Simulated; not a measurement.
Geometry relaxation, with input and output: SnO$_{2}$ (part 1 of 2)

The run: geometry relaxation of SnO$_{2}$ (6 atoms in the cell). Method and program: DFT PBE, scalar-relativistic, plane waves, PAW, no spin polarisation.

The structure was made by swapping elements on the sites of another compound; it need not be a known phase. It belongs to a series of runs on one base structure; here: Ti -> Sn on all its sites, cell and atoms relaxed. Figures and captions count atoms from 1; the log counts them from 0 in places.

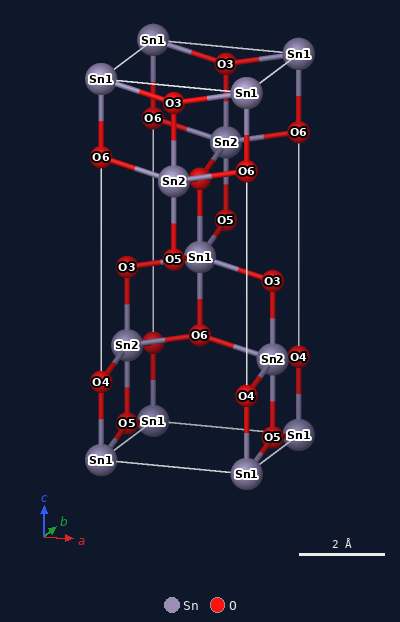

**Figure 1.** The structure as given in the input (ball-and-stick view of the cell 2 times as large as that of the calculation, set on its symmetry axes, seen slightly off an axis; atoms are numbered from 1 in the order of the input). Near neighbours in the crystal (not all of them lie inside the picture): Sn has 6 O at 1.87 to 1.91 Å; O has 3 Sn at 1.87 to 1.91 Å.

The input:
```yaml
crystal:
  lattice:
    - [-1.8211010241, 1.8211010241, 4.6625103961]
    - [1.8211010241, -1.8211010241, 4.6625103961]
    - [1.8211010241, 1.8211010241, -4.6625103961]
  atoms:
    - { symbol: Sn, position: [0.0, 0.0, 0.0] }
    - { symbol: Sn, position: [0.75, 0.25, 0.5] }
    - { symbol: O, position: [0.9552981746, 0.4552981746, 0.5] }
    - { symbol: O, position: [0.2052981746, 0.2052981746, 0.0] }
    - { symbol: O, position: [0.5447018254, 0.0447018254, 0.5] }
    - { symbol: O, position: [0.7947018254, 0.7947018254, 0.0] }
basis:
  ecutwfc: 420
kpoints:
  mp_grid: { grid: [8, 8, 8] }
hamiltonian:
  xc: pbe
scf:
  occupations: { method: gaussian, width: 0.1 }
output:
  forces: true
  stress: true
  eigenvalues: true
relax:
  adjacent_minimum: "off"
  f_tol: 0.05
  max_steps: 60
  cell: { stress_tol: 0.5 }
```

Machine: 1 thread of Arm Neoverse V2, 24 GiB of memory available, shared host.

Run as:
```bash
dft run input.yaml --threads 1 --pin off --max-ram 2560MiB --backend cpu --events-out ev --progress --plain --runs-dir out
```

The program's output:
```
basis.fft_grid_basis auto: the FFT boxes are laid along the combinations [[1, 0, 1], [0, 1, 1], [0, 0, 1]] of the cell's own vectors, 3.642, 3.642 and 5.327 Å long. The dense box has 25×25×36 points. Along the cell's own vectors, as sized, it would have 36×36×36, 2.07 times as many. Of the 16 symmetry operations that the crystal satisfies within crystal.symmetry.tolerance (time reversal apart; of a slab, those that keep its plane) the dense box along the cell's own vectors carries 16, and the one as laid loses 14 of those. basis.fft_grid_basis: typed keeps the cell's own vectors: state it where this run's energies or levels are differenced outside the engine with another run's, or held beside a run that keeps those vectors.
Engine: dft, aarch64-unknown-linux-gnu
Pseudopotentials: kind: paw
Pseudopotential: Sn, paw, valence charge 14, recommended cutoff 420 eV (normal), Sn.paw
Pseudopotential: O, paw, valence charge 6, recommended cutoff 420 eV (normal), O.paw
Functional definition: PBE
  parameter kappa = 0.804
  parameter beta = 0.06672455060314922
  exchange = pbe_x(kappa = kappa, mu = beta*pi^2/3)
  correlation = pbe_c(beta = beta)
Crystal: 6 atoms, lattice volume = 61.851 Å³
Basis set: ecut = 420 eV, 1195 PW (Γ), FFT grids on a1+a3, a2+a3, a3, exchange–correlation on 50×50×72 points (8 copies of the dense FFT grid, shifted against one another)
Bands: 32, of which v1, the nominal top of the filled ones, is band 26 counted from 1 (25 counted from 0)
Symmetry: 16 space group operations
Space group: I41/amd (ITA 141), of the structure as read, at distance tolerance 4.0e-5 Å
k-points: 59 of 512
Non-local potential: Sn, projectors of the file, l = 0: 2, l = 1: 2, l = 2: 2, l = 3: 2
Non-local potential: O, projectors of the file, l = 0: 2, l = 1: 2, l = 2: 1
PAW form: soft (Blöchl's): semilocal exchange-correlation on the pseudo side does not see the compensation charge
PAW one-centre angular grid: Sn, 590 points (default); XC on 64 Gauss nodes
PAW one-centre angular grid: O, 110 points (default); XC on 64 Gauss nodes
Initial density: superposition of atomic densities (neutral atoms: chi_scale 0, normalization atom), corrected by the library's trained network
Initial wavefunctions: pseudopotential atomic-orbital guess
Functional: x = pbe(κ = 0.804, μ = 0.2195149727645171), c = pbe(β = 0.06672455060314922)
SCF iter   1: F=—  HF=-14312.154118 eV  |F-HF|=—  |Δ(HF+E_count)|=         —  Δρ=3.96e-3  dr2=3.71e-3  ethr=1.77e-3  ⟨swp⟩=6.1  Hψ=8604  notcnv=0  defer=1
preconditioner: auto → none  [insulator: Δε(μ)=4.605 eV  Ē_g=21.812 eV  σ=0.100 eV  W_gap=1.00  n_scr=14 (ndim 8)  ℏωp=34.0 eV  f_vac=0.084  D(μ)=0.00/eV (n_scr^D=0)  ε∞_Penn≈3.4]
SCF iter   2: F=—  HF=-14312.157109 eV  |F-HF|=—  |Δ(HF+E_count)|=   2.99e-3  Δρ=1.78e-3  dr2=4.41e-4  ethr=7.14e-6  ⟨swp⟩=2.1  Hψ=3901  notcnv=0  defer=3
SCF iter   3: F=—  HF=-14312.157684 eV  |F-HF|=—  |Δ(HF+E_count)|=   5.76e-4  Δρ=6.60e-4  dr2=7.97e-5  ethr=8.49e-7  ⟨swp⟩=2.3  Hψ=2914  notcnv=0  defer=3
SCF iter   4: F=—  HF=-14312.157575 eV  |F-HF|=—  |Δ(HF+E_count)|=   1.09e-4  Δρ=1.29e-4  dr2=3.17e-6  ethr=1.53e-7  ⟨swp⟩=2.5  Hψ=3280  notcnv=0  defer=3
SCF iter   5: F=—  HF=-14312.157581 eV  |F-HF|=—  |Δ(HF+E_count)|=   5.54e-6  Δρ=2.70e-5  dr2=1.25e-7  ethr=6.09e-9  ⟨swp⟩=2.7  Hψ=3639  notcnv=0  defer=3
SCF iter   6: F=-14312.157581 eV  HF=-14312.157581 eV  |F-HF|=1.22e-8  |Δ(HF+E_count)|=   4.50e-7  Δρ=4.05e-6  dr2=3.83e-9  ethr=1.92e-10  ⟨swp⟩=9.5  Hψ=8885  notcnv=0
SCF 1 converged in 6 iterations: F = -14312.157581 eV  dr2 = 3.83e-9
  greatest PAW one-centre occupation: 0.999 electrons in one spin orbital (limit 2), on the Sn atom at site 1 (counted from 0), in its partial waves of l = 2
relax step   1: F+E_penalty+E_count = -14312.15758100 eV  Δ(F+E_penalty+E_count) = +0.000e0 eV  max|allowed force component| = 2.118e0 eV/Å  Δτ_max = 0.0000 Å  P = +103.528 GPa  Ω = 61.851 Å³  (6 SCF iters, dr2 threshold 1.00e-7 eV, accepted)
Crystal: 6 atoms, lattice volume = 71.203 Å³
Basis set: ecut = 420 eV, 1381 PW (Γ), FFT grids on a1+a3, a2+a3, a3, exchange–correlation on 50×50×72 points (8 copies of the dense FFT grid, shifted against one another)
Initial density: handed on by an earlier stage of this run
Initial wavefunctions: those handed on with the density
iter 1 solved again at ethr=1.70e-3 eV; its pass at ethr=3.10e-3 eV (dr2=8.85e-1 eV) is discarded
SCF iter   1: F=—  HF=-14316.372088 eV  |F-HF|=—  |Δ(HF+E_count)|=         —  Δρ=3.89e-2  dr2=8.87e-1  ethr=1.70e-3  ⟨swp⟩=1.0  Hψ=11397  notcnv=0
preconditioner: auto → Resta (q_TF=auto, 2.589 Å⁻¹)  ε∞=3.4  [insulator: Δε(μ)=2.936 eV  Ē_g=20.319 eV  σ=0.100 eV  W_gap=1.00  n_scr=24 (ndim 8)  ℏωp=31.7 eV  f_vac=0.147  D(μ)=0.00/eV (n_scr^D=0)  ε∞_Penn≈3.4]
SCF iter   2: F=—  HF=-14316.105573 eV  |F-HF|=—  |Δ(HF+E_count)|=   2.67e-1  Δρ=9.43e-3  dr2=6.97e-2  ethr=1.70e-3  ⟨swp⟩=2.1  Hψ=2970  notcnv=0  defer=1
SCF iter   3: F=—  HF=-14316.097078 eV  |F-HF|=—  |Δ(HF+E_count)|=   8.49e-3  Δρ=4.43e-3  dr2=1.83e-2  ethr=1.34e-4  ⟨swp⟩=2.2  Hψ=3586  notcnv=0  defer=3
SCF iter   4: F=—  HF=-14316.097142 eV  |F-HF|=—  |Δ(HF+E_count)|=   6.33e-5  Δρ=1.03e-3  dr2=1.53e-3  ethr=3.52e-5  ⟨swp⟩=2.5  Hψ=2803  notcnv=0  defer=3
SCF iter   5: F=—  HF=-14316.097814 eV  |F-HF|=—  |Δ(HF+E_count)|=   6.72e-4  Δρ=3.87e-4  dr2=8.64e-5  ethr=2.94e-6  ⟨swp⟩=2.1  Hψ=3213  notcnv=0  defer=3
SCF iter   6: F=—  HF=-14316.097720 eV  |F-HF|=—  |Δ(HF+E_count)|=   9.41e-5  Δρ=7.97e-5  dr2=3.30e-6  ethr=1.66e-7  ⟨swp⟩=2.0  Hψ=2848  notcnv=0  defer=3
SCF iter   7: F=-14316.097726 eV  HF=-14316.097726 eV  |F-HF|=1.83e-7  |Δ(HF+E_count)|=   6.56e-6  Δρ=1.04e-5  dr2=5.23e-8  ethr=1.15e-9  ⟨swp⟩=9.2  Hψ=9494  notcnv=0
SCF 2 converged in 7 iterations: F = -14316.097726 eV  dr2 = 5.23e-8
  greatest PAW one-centre occupation: 0.997 electrons in one spin orbital (limit 2), on the Sn atom at site 1 (counted from 0), in its partial waves of l = 2
relax step   2: F+E_penalty+E_count = -14316.09772642 eV  Δ(F+E_penalty+E_count) = -3.940e0 eV  max|allowed force component| = 5.177e-1 eV/Å  Δτ_max = 0.0110 Å  P = +38.400 GPa  Ω = 71.203 Å³  energy of the carried Pulay correction = -5.942e-2 eV  (7 SCF iters, dr2 threshold 6.00e-7 eV, accepted)
Crystal: 6 atoms, lattice volume = 78.411 Å³
Basis set: ecut = 420 eV, 1549 PW (Γ), FFT grids on a1+a3, a2+a3, a3, exchange–correlation on 50×50×72 points (8 copies of the dense FFT grid, shifted against one another)
iter 1 solved again at ethr=5.78e-4 eV; its pass at ethr=3.10e-3 eV (dr2=3.01e-1 eV) is discarded
SCF iter   1: F=—  HF=-14317.176789 eV  |F-HF|=—  |Δ(HF+E_count)|=         —  Δρ=2.15e-2  dr2=3.01e-1  ethr=5.78e-4  ⟨swp⟩=1.0  Hψ=11040  notcnv=0
preconditioner: auto → Resta (q_TF=auto, 2.548 Å⁻¹)  ε∞=3.4  [insulator: Δε(μ)=1.940 eV  Ē_g=19.558 eV  σ=0.100 eV  W_gap=1.00  n_scr=24 (ndim 8)  ℏωp=30.2 eV  f_vac=0.153  D(μ)=0.00/eV (n_scr^D=0)  ε∞_Penn≈3.4]
SCF iter   2: F=—  HF=-14317.090850 eV  |F-HF|=—  |Δ(HF+E_count)|=   8.59e-2  Δρ=5.34e-3  dr2=2.16e-2  ethr=5.78e-4  ⟨swp⟩=2.0  Hψ=2924  notcnv=0
SCF iter   3: F=—  HF=-14317.088582 eV  |F-HF|=—  |Δ(HF+E_count)|=   2.27e-3  Δρ=2.66e-3  dr2=7.03e-3  ethr=4.15e-5  ⟨swp⟩=2.1  Hψ=3073  notcnv=0
SCF iter   4: F=—  HF=-14317.088877 eV  |F-HF|=—  |Δ(HF+E_count)|=   2.95e-4  Δρ=5.10e-4  dr2=3.69e-4  ethr=1.35e-5  ⟨swp⟩=2.9  Hψ=3603  notcnv=0
SCF iter   5: F=—  HF=-14317.088914 eV  |F-HF|=—  |Δ(HF+E_count)|=   3.67e-5  Δρ=1.73e-4  dr2=2.27e-5  ethr=7.09e-7  ⟨swp⟩=2.1  Hψ=2741  notcnv=0
SCF iter   6: F=-14317.088972 eV  HF=-14317.088971 eV  |F-HF|=1.56e-6  |Δ(HF+E_count)|=   5.71e-5  Δρ=2.85e-5  dr2=4.79e-7  ethr=1.15e-9  ⟨swp⟩=5.9  Hψ=9935  notcnv=0
SCF 3 converged in 6 iterations: F = -14317.088972 eV  dr2 = 4.79e-7
  greatest PAW one-centre occupation: 0.996 electrons in one spin orbital (limit 2), on the Sn atom at site 1 (counted from 0), in its partial waves of l = 2
relax step   3: F+E_penalty+E_count = -14317.08897245 eV  Δ(F+E_penalty+E_count) = -9.912e-1 eV  max|allowed force component| = 1.061e-2 eV/Å  Δτ_max = 0.0104 Å  P = +10.012 GPa  Ω = 78.411 Å³  energy of the carried Pulay correction = -9.985e-2 eV  (6 SCF iters, dr2 threshold 6.00e-7 eV, accepted)
Crystal: 6 atoms, lattice volume = 84.210 Å³
Basis set: ecut = 420 eV, 1637 PW (Γ), FFT grids on a1+a3, a2+a3, a3, exchange–correlation on 50×50×72 points (8 copies of the dense FFT grid, shifted against one another)
iter 1 solved again at ethr=2.58e-4 eV; its pass at ethr=3.10e-3 eV (dr2=1.34e-1 eV) is discarded
SCF iter   1: F=—  HF=-14317.145099 eV  |F-HF|=—  |Δ(HF+E_count)|=         —  Δρ=1.50e-2  dr2=1.35e-1  ethr=2.58e-4  ⟨swp⟩=1.1  Hψ=10771  notcnv=0
preconditioner: auto → Resta (q_TF=auto, 2.518 Å⁻¹)  ε∞=3.4  [insulator: Δε(μ)=1.401 eV  Ē_g=19.007 eV  σ=0.100 eV  W_gap=1.00  n_scr=24 (ndim 8)  ℏωp=29.2 eV  f_vac=0.164  D(μ)=0.00/eV (n_scr^D=0)  ε∞_Penn≈3.4]
SCF iter   2: F=—  HF=-14317.112744 eV  |F-HF|=—  |Δ(HF+E_count)|=   3.24e-2  Δρ=5.31e-3  dr2=1.46e-2  ethr=2.58e-4  ⟨swp⟩=2.0  Hψ=2906  notcnv=0
SCF iter   3: F=—  HF=-14317.112406 eV  |F-HF|=—  |Δ(HF+E_count)|=   3.38e-4  Δρ=2.55e-3  dr2=4.14e-3  ethr=2.81e-5  ⟨swp⟩=2.0  Hψ=3293  notcnv=0
SCF iter   4: F=—  HF=-14317.113080 eV  |F-HF|=—  |Δ(HF+E_count)|=   6.74e-4  Δρ=3.83e-4  dr2=1.41e-4  ethr=7.96e-6  ⟨swp⟩=2.9  Hψ=3160  notcnv=0
SCF iter   5: F=—  HF=-14317.113173 eV  |F-HF|=—  |Δ(HF+E_count)|=   9.28e-5  Δρ=1.22e-4  dr2=1.39e-5  ethr=2.70e-7  ⟨swp⟩=2.3  Hψ=2883  notcnv=0
SCF iter   6: F=-14317.113202 eV  HF=-14317.113201 eV  |F-HF|=1.06e-6  |Δ(HF+E_count)|=   2.83e-5  Δρ=2.14e-5  dr2=4.79e-7  ethr=1.15e-9  ⟨swp⟩=5.3  Hψ=9484  notcnv=0
SCF 4 converged in 6 iterations: F = -14317.113202 eV  dr2 = 4.79e-7
relax step   4: F+E_penalty+E_count = -14317.11320210 eV  Δ(F+E_penalty+E_count) = -2.423e-2 eV  max|allowed force component| = 3.101e-1 eV/Å  Δτ_max = 0.0603 Å  P = -3.785 GPa  Ω = 84.210 Å³  energy of the carried Pulay correction = -1.295e-1 eV  (6 SCF iters, dr2 threshold 6.00e-7 eV, accepted)
Crystal: 6 atoms, lattice volume = 82.100 Å³
Basis set: ecut = 420 eV, 1605 PW (Γ), FFT grids on a1+a3, a2+a3, a3, exchange–correlation on 50×50×72 points (8 copies of the dense FFT grid, shifted against one another)
iter 1 solved again at ethr=4.54e-5 eV; its pass at ethr=3.10e-3 eV (dr2=2.36e-2 eV) is discarded
SCF iter   1: F=—  HF=-14317.186113 eV  |F-HF|=—  |Δ(HF+E_count)|=         —  Δρ=7.23e-3  dr2=2.32e-2  ethr=4.54e-5  ⟨swp⟩=1.3  Hψ=9926  notcnv=0
preconditioner: auto → Resta (q_TF=auto, 2.528 Å⁻¹)  ε∞=3.3  [insulator: Δε(μ)=1.653 eV  Ē_g=19.293 eV  σ=0.100 eV  W_gap=1.00  n_scr=24 (ndim 8)  ℏωp=29.6 eV  f_vac=0.138  D(μ)=0.00/eV (n_scr^D=0)  ε∞_Penn≈3.3]
SCF iter   2: F=—  HF=-14317.182458 eV  |F-HF|=—  |Δ(HF+E_count)|=   3.65e-3  Δρ=3.45e-3  dr2=4.59e-3  ethr=4.47e-5  ⟨swp⟩=2.0  Hψ=2506  notcnv=0
SCF iter   3: F=—  HF=-14317.182451 eV  |F-HF|=—  |Δ(HF+E_count)|=   6.96e-6  Δρ=1.23e-3  dr2=8.35e-4  ethr=8.84e-6  ⟨swp⟩=2.0  Hψ=3193  notcnv=0
SCF iter   4: F=—  HF=-14317.182499 eV  |F-HF|=—  |Δ(HF+E_count)|=   4.75e-5  Δρ=2.21e-4  dr2=2.01e-5  ethr=1.61e-6  ⟨swp⟩=2.0  Hψ=2588  notcnv=0
SCF iter   5: F=—  HF=-14317.182393 eV  |F-HF|=—  |Δ(HF+E_count)|=   1.06e-4  Δρ=5.19e-5  dr2=1.21e-6  ethr=3.86e-8  ⟨swp⟩=2.1  Hψ=2725  notcnv=0
SCF iter   6: F=-14317.182396 eV  HF=-14317.182396 eV  |F-HF|=8.72e-8  |Δ(HF+E_count)|=   2.73e-6  Δρ=6.92e-6  dr2=5.67e-8  ethr=1.15e-9  ⟨swp⟩=6.9  Hψ=8428  notcnv=0
SCF 5 converged in 6 iterations: F = -14317.182396 eV  dr2 = 5.67e-8
relax step   5: F+E_penalty+E_count = -14317.18239609 eV  Δ(F+E_penalty+E_count) = -6.919e-2 eV  max|allowed force component| = 1.427e-2 eV/Å  Δτ_max = 0.0462 Å  P = -0.084 GPa  Ω = 82.100 Å³  energy of the carried Pulay correction = -1.190e-1 eV  (6 SCF iters, dr2 threshold 6.00e-7 eV, accepted)
Basis set: ecut = 420 eV, 1605 PW (Γ), FFT grids on a1+a3, a2+a3, a3, exchange–correlation on 54×54×80 points (8 copies of the dense FFT grid, shifted against one another)
Initial wavefunctions: pseudopotential atomic-orbital guess (no wavefunctions were taken with the density)
iter 1 solved again at ethr=8.73e-6 eV; its pass at ethr=3.10e-3 eV (dr2=4.54e-3 eV) is discarded
SCF iter   1: F=—  HF=-14317.576043 eV  |F-HF|=—  |Δ(HF+E_count)|=         —  Δρ=5.43e-3  dr2=4.63e-3  ethr=8.73e-6  ⟨swp⟩=2.2  Hψ=11463  notcnv=0
preconditioner: auto → Resta (q_TF=auto, 2.528 Å⁻¹)  ε∞=3.3  [insulator: Δε(μ)=1.634 eV  Ē_g=19.281 eV  σ=0.100 eV  W_gap=1.00  n_scr=24 (ndim 8)  ℏωp=29.6 eV  f_vac=0.142  D(μ)=0.00/eV (n_scr^D=0)  ε∞_Penn≈3.3]
SCF iter   2: F=—  HF=-14317.579482 eV  |F-HF|=—  |Δ(HF+E_count)|=   3.44e-3  Δρ=2.36e-3  dr2=9.42e-4  ethr=8.73e-6  ⟨swp⟩=2.1  Hψ=2779  notcnv=0
SCF iter   3: F=—  HF=-14317.580818 eV  |F-HF|=—  |Δ(HF+E_count)|=   1.34e-3  Δρ=1.10e-3  dr2=1.49e-4  ethr=1.81e-6  ⟨swp⟩=2.0  Hψ=2489  notcnv=0
SCF iter   4: F=—  HF=-14317.581179 eV  |F-HF|=—  |Δ(HF+E_count)|=   3.61e-4  Δρ=4.14e-5  dr2=5.59e-7  ethr=2.87e-7  ⟨swp⟩=2.0  Hψ=2822  notcnv=0
SCF iter   5: F=—  HF=-14317.581139 eV  |F-HF|=—  |Δ(HF+E_count)|=   4.03e-5  Δρ=1.29e-5  dr2=7.25e-8  ethr=1.08e-9  ⟨swp⟩=2.0  Hψ=3351  notcnv=0
SCF iter   6: F=-14317.581139 eV  HF=-14317.581139 eV  |F-HF|=4.15e-9  |Δ(HF+E_count)|=   9.34e-8  Δρ=2.09e-6  dr2=2.20e-9  ethr=1.15e-11  ⟨swp⟩=4.2  Hψ=7971  notcnv=0
SCF 6 converged in 6 iterations: F = -14317.581139 eV  dr2 = 2.20e-9
relax step   6: F+E_penalty+E_count = -14317.58113908 eV  Δ(F+E_penalty+E_count) = -3.987e-1 eV  max|allowed force component| = 1.347e-2 eV/Å  Δτ_max = 0.0000 Å  P = +5.484 GPa  Ω = 82.100 Å³  stress off target by 5.60e0 GPa  SCF on the basis re-selected at this cell (its energy is not comparable with the rows above)  (6 SCF iters)
basis re-selected at this cell: Δ(F+E_penalty+E_count) = -3.987e-1 eV, ΔP = +5.568 GPa vs the last step (what re-selecting the basis moved, of the pressure what is left beyond the Pulay correction that the steps carried, after the strain that the cell walked since its last selection, with what the two solves' SCF thresholds leave and, on support functions, any second-order correction that the steps lacked; it is no measure of the basis error at this ecutwfc). The dense FFT grid was sized anew with the basis: this SCF ran on 27×27×40 points, the steps before it on 25×25×36, so part of this shift can come from that change (see relax.cell in the input reference). This SCF's stress stands 5.60e0 GPa from its target on what of the cell is left free (relax.cell.stress_tol is 5.00e-1 GPa) and its largest allowed force component is 1.35e-2 eV/Å (relax.f_tol is 5.00e-2 eV/Å): not within both, so this SCF does not close the relaxation
Crystal: 6 atoms, lattice volume = 84.232 Å³
Basis set: ecut = 420 eV, 1661 PW (Γ), FFT grids on a1+a3, a2+a3, a3, exchange–correlation on 54×54×80 points (8 copies of the dense FFT grid, shifted against one another)
iter 1 solved again at ethr=2.78e-5 eV; its pass at ethr=3.10e-3 eV (dr2=1.45e-2 eV) is discarded
SCF iter   1: F=—  HF=-14317.618585 eV  |F-HF|=—  |Δ(HF+E_count)|=         —  Δρ=4.56e-3  dr2=1.43e-2  ethr=2.78e-5  ⟨swp⟩=1.1  Hψ=9603  notcnv=0
preconditioner: auto → Resta (q_TF=auto, 2.518 Å⁻¹)  ε∞=3.3  [insulator: Δε(μ)=1.387 eV  Ē_g=19.049 eV  σ=0.100 eV  W_gap=1.00  n_scr=32 (ndim 8)  ℏωp=29.2 eV  f_vac=0.152  D(μ)=0.00/eV (n_scr^D=0)  ε∞_Penn≈3.3]
SCF iter   2: F=—  HF=-14317.614835 eV  |F-HF|=—  |Δ(HF+E_count)|=   3.75e-3  Δρ=1.47e-3  dr2=1.24e-3  ethr=2.76e-5  ⟨swp⟩=2.0  Hψ=2559  notcnv=0
SCF iter   3: F=—  HF=-14317.614747 eV  |F-HF|=—  |Δ(HF+E_count)|=   8.81e-5  Δρ=7.13e-4  dr2=4.00e-4  ethr=2.39e-6  ⟨swp⟩=2.0  Hψ=3123  notcnv=0
SCF iter   4: F=—  HF=-14317.614785 eV  |F-HF|=—  |Δ(HF+E_count)|=   3.82e-5  Δρ=1.23e-4  dr2=1.98e-5  ethr=7.69e-7  ⟨swp⟩=2.7  Hψ=3152  notcnv=0
SCF iter   5: F=—  HF=-14317.614802 eV  |F-HF|=—  |Δ(HF+E_count)|=   1.65e-5  Δρ=4.49e-5  dr2=1.69e-6  ethr=3.82e-8  ⟨swp⟩=2.5  Hψ=3373  notcnv=0
SCF iter   6: F=-14317.614805 eV  HF=-14317.614805 eV  |F-HF|=9.36e-8  |Δ(HF+E_count)|=   3.44e-6  Δρ=6.92e-6  dr2=3.65e-8  ethr=1.15e-9  ⟨swp⟩=7.0  Hψ=8208  notcnv=0
SCF 7 converged in 6 iterations: F = -14317.614805 eV  dr2 = 3.65e-8
relax step   7: F+E_penalty+E_count = -14317.61480542 eV  Δ(F+E_penalty+E_count) = -3.367e-2 eV  max|allowed force component| = 5.114e-3 eV/Å  Δτ_max = 0.0111 Å  P = +1.455 GPa  Ω = 84.232 Å³  energy of the carried Pulay correction = -1.114e-2 eV  (6 SCF iters, dr2 threshold 6.00e-7 eV, accepted)
```
